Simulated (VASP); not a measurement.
# The band structure of HfC, by element

HfC, cubic, space group Fm3̄m (No. 225), a = 4.604 Å. A PBEsol calculation by VASP (8 × 8 × 8 k-points). The size of the dots shows how much of each state lies on each element, as shares of the weight projected on atoms.

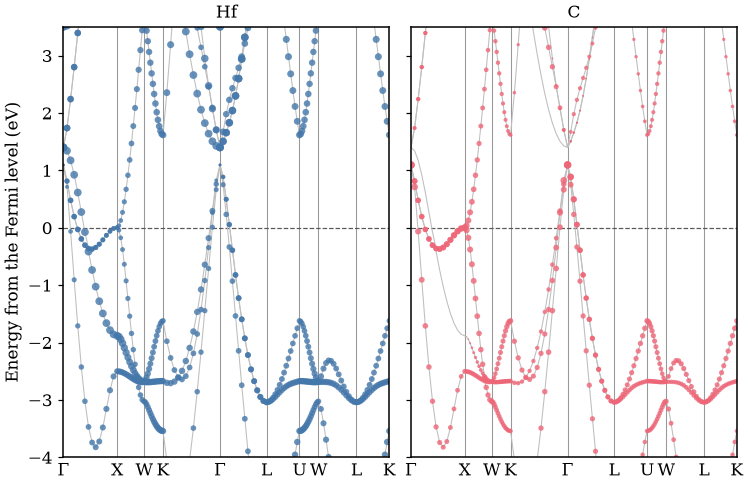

Within 0.3 eV of the Fermi level the states on these lines have 54 % of their weight on C and 46 % on Hf. Spin–orbit coupling is left out; with Hf in the crystal it would split and shift some of these bands, gaps included.

The run (VASP, SCF and bands, PBEsol, HfC, 2 atoms, k-mesh 8×8×8, cutoff 520 eV) took 20 s on 2 MPI ranks of AMD EPYC 7R43 (Zen 3), shared host.
